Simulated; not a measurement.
CsSiI₃. A set of calculations on one system.

Space group R3m. The cell comes from a database of computed structures, not from a measurement.

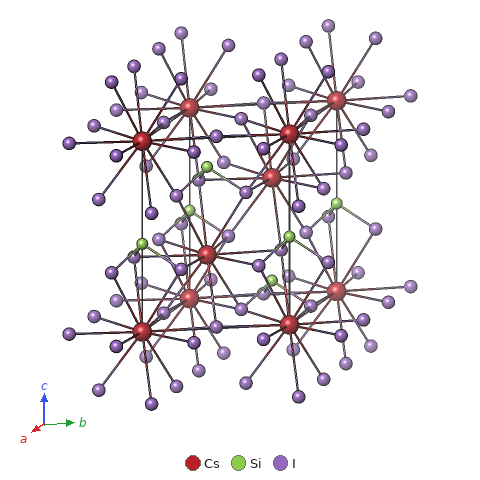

The conventional cell.

Input file:

```
crystal:
  lattice:
    - [4.2423069864, 2.4492970806, 3.6911687748]
    - [-4.2423069864, 2.4492970806, 3.6911687748]
    - [0.0, -4.8985941612, 3.6911687748]
  atoms:
    - { symbol: Cs, position: [0.001012, 0.001012, 0.001012] }
    - { symbol: Si, position: [0.462667, 0.462667, 0.462667] }
    - { symbol: I, position: [0.501876, 0.501876, 0.029384] }
    - { symbol: I, position: [0.501876, 0.029384, 0.501876] }
    - { symbol: I, position: [0.029384, 0.501876, 0.501876] }
basis:
  ecutwfc: 500
  fft_grid_basis: typed
kpoints:
  mp_grid: { grid: [6, 6, 6] }
hamiltonian:
  xc: r2scan
  pseudopotentials: { kind: paw }
scf:
  occupations: { method: gaussian, width: 0.05 }
output:
  forces: true
  stress: true
  eigenvalues: true
  bader: true
  write_density: true
  volumetric_format: npy
  elf: true
```

Command:

```sh
dft run input.yaml --threads 2 --pin off --max-ram 4096MiB --backend cpu --events-out ev --progress --plain --runs-dir out
```

The picture shows the conventional cell (a = 8.48 Å, b = 8.48 Å, c = 11.07 Å, α = 90.00°, β = 90.00°, γ = 120.00°).

Computed with DFT r2SCAN, scalar-relativistic, plane waves, PAW.

Core electrons are frozen (PAW), so the maps are meaningful between the atoms, not at the nuclei.

### 1. Bonding charge

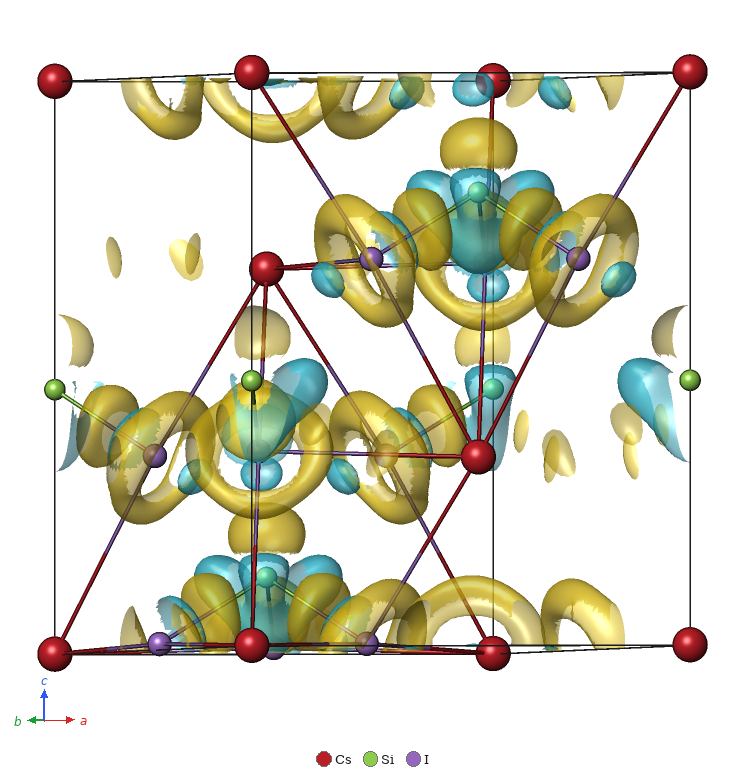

*Bonding charge density, ρ(crystal) − Σ ρ(neutral atoms): yellow surfaces at +0.02 and cyan ones at −0.02 e/Å³, in the conventional cell seen at an oblique angle (the regions close to the nuclei are left out). Cores are masked to 1.0 Å (Cs), 0.8 Å (Si) and 0.9 Å (I).*

> What does the deformation density say about the bonding?

I–Si (2.66 Å): Δρ is +0.09 e/Å³ at the midpoint, where it peaks: charge gathers in the bond, as in covalent bonding.
Over the whole cell, outside the masked cores, the largest gain, 0.09 e/Å³, lies 1.3 Å from an iodine nucleus and 1.4 Å from a silicon one, and the largest loss lies at the edge of the masked core of Si.
In all about 0.17 e an atom is rearranged against the free atoms.
Bader charges: Cs +0.88, Si +0.77 and I −0.55 e.

### 2. States by energy

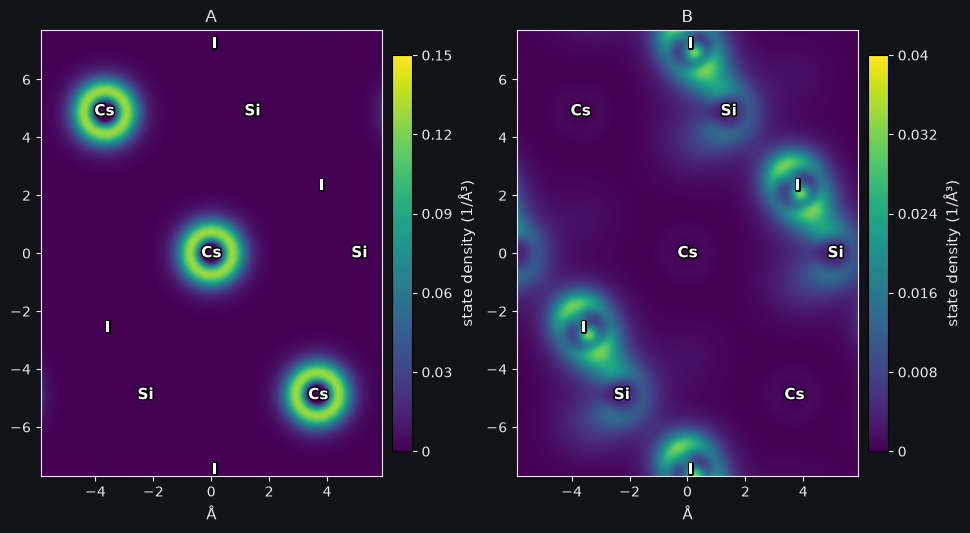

CsSiI₃: densities of the states in two energy windows, on the (110) plane of the conventional cell.

> The windows, about the valence-band maximum, are −9.33 to −9.22 eV and −4.8 to −3.2 eV. Which panel shows which?

Panel A: −9.33 to −9.22 eV, a separate group of bands, mainly Cs 5p (over 95 %).
Panel B: −4.8 to −3.2 eV, the lower third of the upper valence band, mainly I 5p (75 %) and Si 3p (20 %).
The characters are Löwdin shares on a minimal set of atomic orbitals.

### 3. Doping

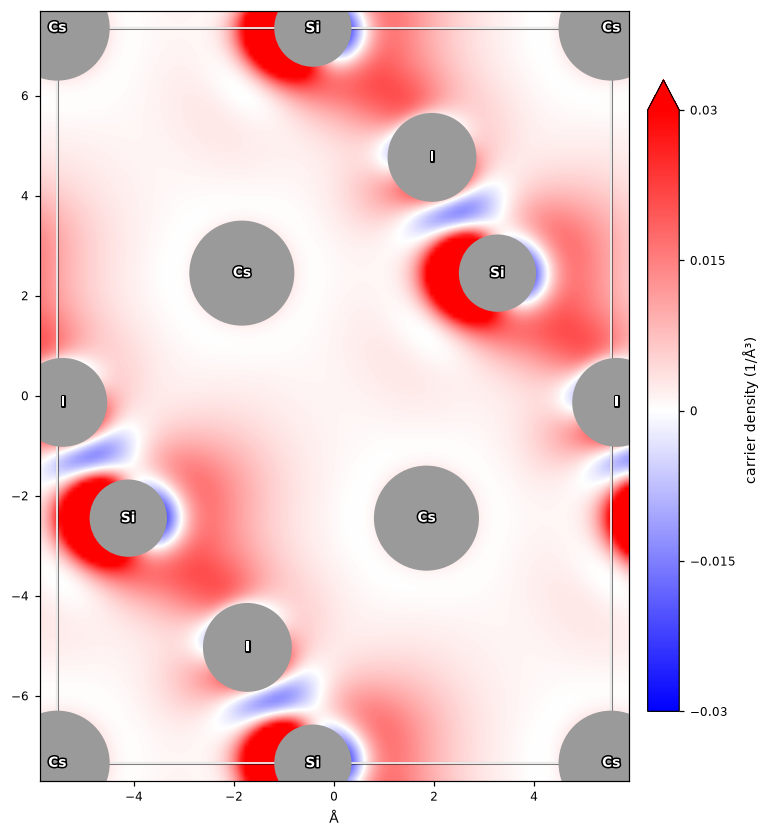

Where the extra electron sits when 0.2 electron is added to the 5-atom cell of the calculation (uniform compensating background, atoms fixed); the change of density for each carrier, counted positive where the carrier is: a map on the (110) plane of the conventional cell, with grey discs over the atomic cores. Cores are masked to 1.0 Å (Cs), 0.8 Å (Si) and 0.9 Å (I).

> On which atoms does the carrier sit?

Summed over atomic cells sized by the Bader volumes, the added electron divides as I about 70 %, Si about 20 % and Cs little; the most favoured element is Si, which fills 10 % of the volume.
- Over the whole cell, outside the cores, it is densest at the edge of the masked core of Si.
- The counter-flow of charge adds up to under 0.1 e for each carrier.
- These are shares of the net change, screening included; the states that take the carrier can be more concentrated.

### 4. Moving an atom

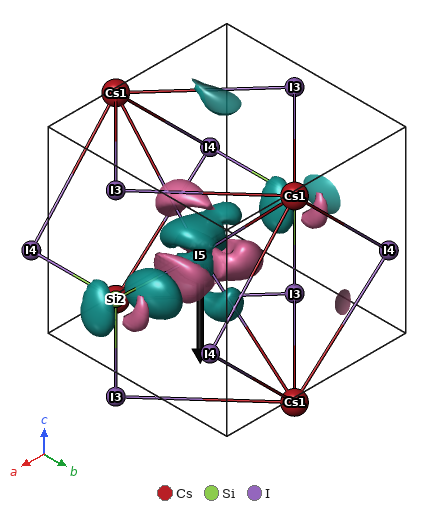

I5 was moved by 0.10 Å along [1 1 −2] in the axes of the cell drawn (arrow, not to scale). Change of the density less the rigid motion of the neutral atom's own density: teal surfaces at +0.003 and pink ones at −0.003 e/Å³, in the cell of the calculation (origin moved) seen along [111].

> How do the electrons respond beyond following the atom?

About 0.06 e is rearranged in the cell. Outside the cores the largest gain, 0.013 e/Å³, lies 1.1 Å from a silicon nucleus and 1.6 Å from an iodine one, and the largest loss lies at the edge of the masked core of I.

> What restoring force does the calculation give for this move?

The force on it changes by 0.18 eV/Å along the move, against it: a stiffness of about 1.8 eV/Å² for this sublattice shift.

### 5. Taking out a sublattice

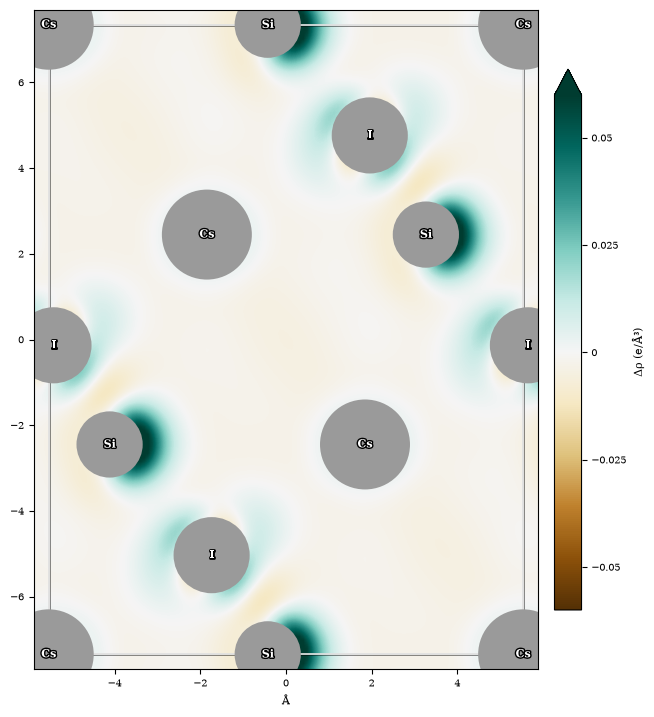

Density of the crystal less the densities of its Cs sublattice and of the rest (Si and I), each computed alone with the atoms in place (the rest with spin, the Cs sublattice without): a map on the (110) plane of the conventional cell, with grey discs over the atomic cores. Cores are masked to 1.0 Å (Cs), 0.8 Å (Si) and 0.9 Å (I).

> How does charge move when the Cs sublattice is put in?

Over the whole cell, outside the masked cores, the largest gain lies at the edge of the masked core of Si, and the largest loss, 0.012 e/Å³, lies 1.2 Å from a silicon nucleus and 1.7 Å from an iodine one. About 0.4 e is rearranged for each Cs atom. By Bader's partition Cs carries +0.88 e, so it gives electrons to the rest.

> What is E(crystal) − E(Cs sublattice) − E(rest) for each Cs atom?

E(crystal) − E(Cs sublattice) − E(rest) is −4.6 eV for each Cs atom (negative: bound). The references are the frozen sublattices, not the elements, so this isn't a formation energy. A moment in a sublattice run without spin would make it less negative.

### 6. Putting it together

Charge passes from Cs (Pauling electronegativity 0.79, the largest loss an atom) to I (2.66, the largest gain), the direction that the scale predicts; the Bader charges fall short of whole formal charges, as they usually do. The electron favours Si (20 % of it on 10 % of the volume), in line with the bottom of the conduction band, which is mainly Si 3p. A carrier enters the states at the band edge, and screening then spreads part of it over the cell.

Run times: 6 timed runs behind this took 15 s to 4.3 min of wall time each (median 80 s), on 2 threads of Arm Neoverse N1. The hosts were shared, and the program was a development build.
